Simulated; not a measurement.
# CH4Cl3NSn: reading failed and doubtful runs

4 inputs were typed for CH4Cl3NSn. Each is run as it stands; the log then has to tell whether the result can be used.

Program: an electronic-structure code, Gaussian basis. Level of theory: the settings change from run to run. These are calculated values, not measurements.

### Step 1. The molecule

The geometry comes from an earlier relaxation with PBE0-D4 in a triple-zeta def2 set; it is a stationary point, not always the lowest conformer. Sn takes a core potential in def2 sets; no spin-orbit term is included.

10 atoms, charge 0, spin multiplicity 1.

Atoms are counted from 1 here; the program's logs count them from 0.

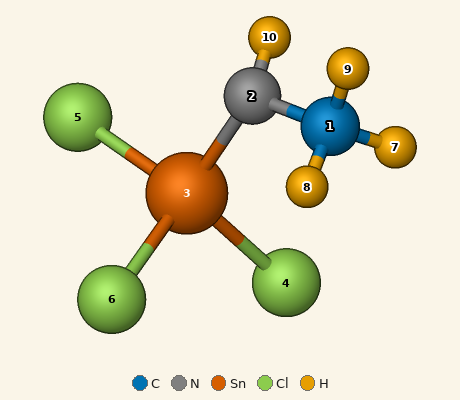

The geometry (carbon blue, nitrogen grey, tin orange, chlorine green, hydrogen amber); atoms are numbered from 1 in the order of the file.

### Step 2. Input 1

The input, in.yaml:

```yaml
crystal:
  periodic: [false, false, false]
  atoms:
    - {symbol: C, position_ang: [0.304012, -1.015275, 1.134035]}
    - {symbol: N, position_ang: [0.765563, 0.147653, 0.386040]}
    - {symbol: Sn, position_ang: [-0.432827, 0.928790, -1.000474]}
    - {symbol: Cl, position_ang: [-1.182170, -0.568735, -2.597583]}
    - {symbol: Cl, position_ang: [0.692372, 2.619793, -2.073241]}
    - {symbol: Cl, position_ang: [-2.308013, 1.748328, 0.043872]}
    - {symbol: H, position_ang: [0.250121, -1.940810, 0.549119]}
    - {symbol: H, position_ang: [-0.687504, -0.815557, 1.546305]}
    - {symbol: H, position_ang: [0.974594, -1.183051, 1.980959]}
    - {symbol: H, position_ang: [1.707051, 0.027665, 0.033970]}
basis:
  gaussian: {orbitals: STO-3G, fitting: {mean_field: cc-pVTZ-jkfit}}
hamiltonian: {xc: {name: B2PLYP}}
scf: {lower_state_search: light}
output: {forces: true}
```

Started as:

```console
$ dft run in.yaml --threads 4 --pin off --events-out ev --progress --plain --max-ram 11315MiB
```

Standard output:

```text
Functional definition: B2PLYP
  name "B2PLYP"
  cite "Grimme, J. Chem. Phys. 124, 034108 (2006) doi:10.1063/1.2148954"
  cite "Becke, Phys. Rev. A 38, 3098 (1988) doi:10.1103/PhysRevA.38.3098"
  cite "Lee, Yang & Parr, Phys. Rev. B 37, 785 (1988) doi:10.1103/PhysRevB.37.785"
  parameter a = 0.53
  parameter c = 0.27
  exchange = (1 - a)*b88_x + a*exact_x
  correlation = (1 - c)*lyp_c + c*(mp2_os + mp2_ss)
Error: <dir> the basis set cc-pVTZ-JKFIT has no functions for Sn
```

It took 0.05 s on 4 threads of Intel Xeon 6975P-C, shared host.

Diagnosis: The program refused the input. The fitting set named has no entry for an element of this molecule. Cure: leave the fitting key out, or name a set that covers all elements and suits the basis.

### Step 3. Input 2

The input, in.yaml:

```yaml
crystal:
  periodic: [false, false, false]
  atoms:
    - {symbol: C, position_ang: [0.304012, -1.015275, 1.134035]}
    - {symbol: N, position_ang: [0.765563, 0.147653, 0.386040]}
    - {symbol: Sn, position_ang: [-0.432827, 0.928790, -1.000474]}
    - {symbol: Cl, position_ang: [-1.182170, -0.568735, -2.597583]}
    - {symbol: Cl, position_ang: [0.692372, 2.619793, -2.073241]}
    - {symbol: Cl, position_ang: [-2.308013, 1.748328, 0.043872]}
    - {symbol: H, position_ang: [0.250121, -1.940810, 0.549119]}
    - {symbol: H, position_ang: [-0.687504, -0.815557, 1.546305]}
    - {symbol: H, position_ang: [0.974594, -1.183051, 1.980959]}
    - {symbol: H, position_ang: [1.707051, 0.027665, 0.033970]}
basis:
  gaussian: {orbitals: LANL2DZ, point_charges: [{charge: 1.00, position_ang: [5.456, 0.702, 0.117]}]}
magnetization: {spin_polarized: true, initial_magnetization: 0}
hamiltonian: {xc: {name: wPBEh}}
scf: {lower_state_search: off}
output: {forces: true}
```

Launched as before.

Standard output:

```text
Error: <dir> can't be read: No such file or directory (os error 2)
```

Wall time 0.05 s (4 threads of Intel Xeon 6975P-C, shared host).

Diagnosis: The program refused the input before any cycle. The line that matters: «<dir> can't be read: No such file or directory (os error 2)» The basis set isn't in the library under that name. The cure: choose a basis that the program's library holds for every element.

### Step 4. Input 3

The input, in.yaml:

```yaml
crystal:
  periodic: [false, false, false]
  atoms:
    - {symbol: C, position_ang: [0.349076, -0.947746, 1.136960]}
    - {symbol: N, position_ang: [0.911949, 0.016935, 0.244068]}
    - {symbol: Sn, position_ang: [-0.256047, 0.742186, -1.084419]}
    - {symbol: Cl, position_ang: [-1.058587, -0.737892, -2.269575]}
    - {symbol: Cl, position_ang: [0.482384, 2.651014, -2.423653]}
    - {symbol: Cl, position_ang: [-2.273088, 1.745458, 0.095149]}
    - {symbol: H, position_ang: [0.268348, -1.985484, 0.479646]}
    - {symbol: H, position_ang: [-0.632840, -0.786743, 1.679151]}
    - {symbol: H, position_ang: [1.002858, -1.257524, 1.603879]}
    - {symbol: H, position_ang: [1.722486, -0.017901, 0.019929]}
basis:
  gaussian: {orbitals: LANL2DZ}
total_charge: -1
magnetization: {spin_polarized: true, initial_magnetization: 1}
hamiltonian: {xc: {name: HF}}
correlation: {method: ccsd_t}
accuracy: high
```

Launched as before.

Standard output:

```text
Error: <dir> can't be read: No such file or directory (os error 2)
```

Run time: 0.05 s. Hardware: 4 threads of Intel Xeon 6975P-C, shared host.

**Diagnosis.** The program refused the input before any cycle. The line that matters: «<dir> can't be read: No such file or directory (os error 2)» No basis of that name is known. Fix: choose a basis that the program's library holds for every element. The input also asks for charge -1 and multiplicity 2, not those of the species named; set them back first. Its coordinates are also moved off the relaxed structure.

### Step 5. Input 4

The input, in.yaml:

```yaml
crystal:
  periodic: [false, false, false]
  atoms:
    - {symbol: C, position_ang: [0.367672, -1.066397, 1.104287]}
    - {symbol: N, position_ang: [0.960606, 0.084254, 0.336909]}
    - {symbol: Sn, position_ang: [-0.595892, 0.958374, -1.130058]}
    - {symbol: Cl, position_ang: [-1.187227, -0.568168, -2.634514]}
    - {symbol: Cl, position_ang: [0.544468, 2.629312, -2.020807]}
    - {symbol: Cl, position_ang: [-2.317007, 1.760678, 0.167343]}
    - {symbol: H, position_ang: [0.227909, -2.030981, 0.405743]}
    - {symbol: H, position_ang: [-0.859322, -0.790510, 1.611719]}
    - {symbol: H, position_ang: [1.098535, -1.136615, 2.010591]}
    - {symbol: H, position_ang: [1.733327, -0.035378, -0.001774]}
basis:
  gaussian: {orbitals: def2-TZVP}
hamiltonian: {xc: {name: wB97X}}
scf: {lower_state_search: off}
relax: {f_tol: 0.0001, max_steps: 3}
output: {forces: true}
```

The command is unchanged.

Standard output:

```text
Functional definition: wB97X
  name "wB97X"
  cite "Chai & Head-Gordon, J. Chem. Phys. 128, 084106 (2008) doi:10.1063/1.2834918"
  cite "Becke, J. Chem. Phys. 107, 8554 (1997) doi:10.1063/1.475007"
  parameter omega = 0.3/bohr
  parameter cx = 0.157706
  parameter cx1 = 0.726479
  parameter cx2 = 1.04760
  parameter cx3 = -5.70635
  parameter cx4 = 13.2794
  parameter css1 = -4.33879
  parameter css2 = 18.2308
  parameter css3 = -31.7430
  parameter css4 = 17.2901
  parameter cos1 = 2.37031
  parameter cos2 = -11.3995
  parameter cos3 = 6.58405
  parameter cos4 = -3.78132
  # The coefficients of nought are those of the uniform gas.
  exchange = spin_sum(e_x_unif_sr(omega)*poly(b97_u_x, 1 - cx, cx1, cx2, cx3, cx4)) + cx*exact_x_sr(omega)
      + exact_x_lr(omega)
  correlation = spin_sum(e_c_pw_same_spin*poly(b97_u_same, 1, css1, css2, css3, css4))
      + integral(e_c_pw_opposite_spin*poly(b97_u_opposite, 1, cos1, cos2, cos3, cos4))
these checks for a lower state are left out or cut short: stability, starts, cluster_reference, orbital_swaps, neighbouring_geometries, increment
1732 factors; their error is unknown
402 factors; integrals over basis functions are off by at most 2.7e-6 eV
mean field evaluation 1: about -45987.7961 eV, gradient 5.8e1 eV
mean field evaluation 2: about -45982.5616 eV, gradient 7.5e1 eV
mean field evaluation 4: about -45995.1706 eV, gradient 3.3e0 eV
mean field evaluation 8: about -45995.1838 eV, gradient 5.9e-2 eV
mean field evaluation 16: about -45995.2810 eV, gradient 3.8e-4 eV
mean field -45995.28100135 eV, -1690.2954000783 hartree, gradient 4.0e-6 eV, S^2 0.000000; 0 other end points of the search recorded, 0 dependent functions left out
the calculation of the forces begins
reference -45995.28096215 eV, -1690.2953986378 hartree; 45, 45 occupied and 202, 202 virtual orbitals, 1732 factors
relax step   1: F+E_penalty+E_count = -45995.28100135 eV  Δ(F+E_penalty+E_count) = +0.000e0 eV  max|allowed force component| = 1.491e1 eV/Å  Δτ_max = 0.0000 Å  (21 SCF iters, accepted)
these checks for a lower state are left out or cut short: stability, starts, cluster_reference, orbital_swaps, neighbouring_geometries, increment
1732 factors; their error is unknown
402 factors; integrals over basis functions are off by at most 2.7e-6 eV
mean field evaluation 32: about -45997.9623 eV, gradient 4.9e-3 eV
mean field -45997.96233925 eV, -1690.3939374289 hartree, gradient 1.9e-6 eV, S^2 0.000000; 0 other end points of the search recorded, 0 dependent functions left out
the calculation of the forces begins
reference -45997.96230008 eV, -1690.3939359894 hartree; 45, 45 occupied and 202, 202 virtual orbitals, 1732 factors
relax step   2: F+E_penalty+E_count = -45997.96233925 eV  Δ(F+E_penalty+E_count) = -2.681e0 eV  max|allowed force component| = 1.881e0 eV/Å  Δτ_max = 0.1949 Å  (31 SCF iters, accepted)
these checks for a lower state are left out or cut short: stability, starts, cluster_reference, orbital_swaps, neighbouring_geometries, increment
1732 factors; their error is unknown
402 factors; integrals over basis functions are off by at most 2.7e-6 eV
mean field -45998.11148814 eV, -1690.3994185494 hartree, gradient 2.5e-6 eV, S^2 0.000000; 0 other end points of the search recorded, 0 dependent functions left out
the calculation of the forces begins
reference -45998.11144900 eV, -1690.3994171112 hartree; 45, 45 occupied and 202, 202 virtual orbitals, 1732 factors
relax step   3: F+E_penalty+E_count = -45998.11148814 eV  Δ(F+E_penalty+E_count) = -1.491e-1 eV  max|allowed force component| = 7.993e-1 eV/Å  Δτ_max = 0.0873 Å  (24 SCF iters, accepted)
Error: geometry relaxation did not converge after 3 steps: max|allowed force component| = 7.99e-1 eV/Å (threshold 1.0e-4). Raise `relax.max_steps` over both its present limit and 3, loosen `relax.f_tol`, or start from a geometry closer to equilibrium. Where this run's directory can be resumed (`checkpoint.write`), a resume goes on for up to `relax.max_steps` more
```

Wall time 17 s (4 threads of Intel Xeon 6975P-C, shared host); peak memory 1.1 GiB.

**Diagnosis.** The run did not converge. The relaxation is allowed too few steps for its threshold. The start was also shaken off the relaxed geometry, so there is far to go. To mend it, raise relax.max_steps.

### Step 6. How the tries ended

| input | level | ended | cause | time |
| --- | --- | --- | --- | --- |
| 1 | B2PLYP/STO-3G | refused | the fitting set named has no entry for an element of this molecule | 0.05 s |
| 2 | wPBEh/LANL2DZ | refused | the basis set isn't in the library under that name | 0.05 s |
| 3 | CCSD(T)/LANL2DZ | refused | no basis of that name is known | 0.05 s |
| 4 | wB97X/def2-TZVP | not converged | the relaxation is allowed too few steps for its threshold | 17 s |

In words: 3 refused, 1 not converged. A refusal costs next to no computing time.
